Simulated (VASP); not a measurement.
# Electron bands of TlBr under strain

TlBr in the cubic space group Pm3̄m, with a = 3.980 Å. Calculated in VASP with the PBE functional (8 × 8 × 8 k-points). Changes of the cell edges count from the unstrained cell. Each panel has its zero at its own valence-band top.

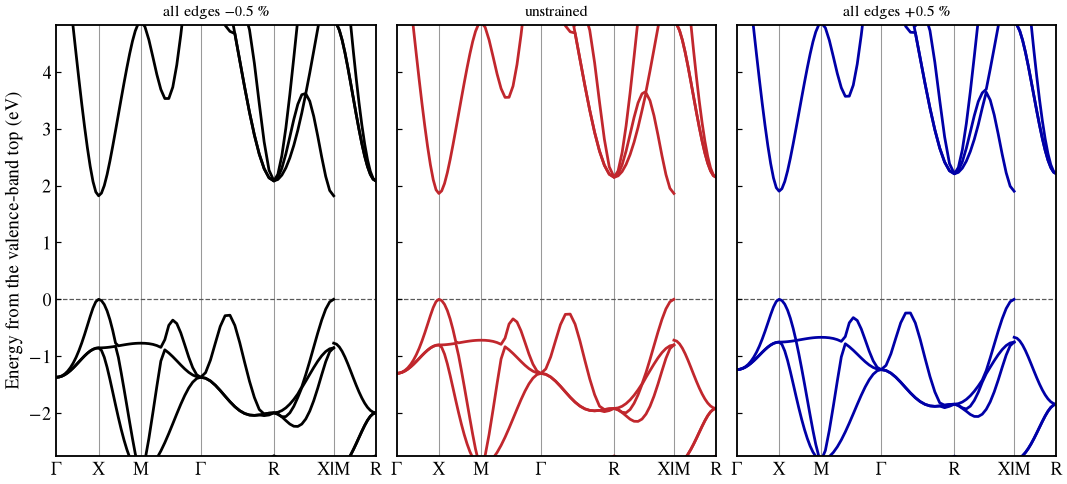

| cell | gap on the path (eV) | smallest vertical gap (eV) | valence top | conduction bottom |
| --- | --- | --- | --- | --- |
| all edges −0.5 % | 1.82 | 1.82 | X | X |
| unstrained | 1.86 | 1.86 | X | X |
| all edges +0.5 % | 1.90 | 1.90 | X | X |

The gap on this path is largest at all edges +0.5 %, 1.90 eV, and smallest at all edges −0.5 %, 1.82 eV. Gaps from PBE tend to fall short of measured ones, often by a third or more. The run leaves out spin–orbit coupling, which for Tl splits and shifts bands noticeably.

Measured cost of the runs behind these results (VASP, SCF and bands, PBE, TlBr, 2 atoms, k-mesh 8×8×8, cutoff 400 eV): 3 runs, 30 to 34 s each, on 4 MPI ranks of AMD EPYC 7R43 (Zen 3), shared host.
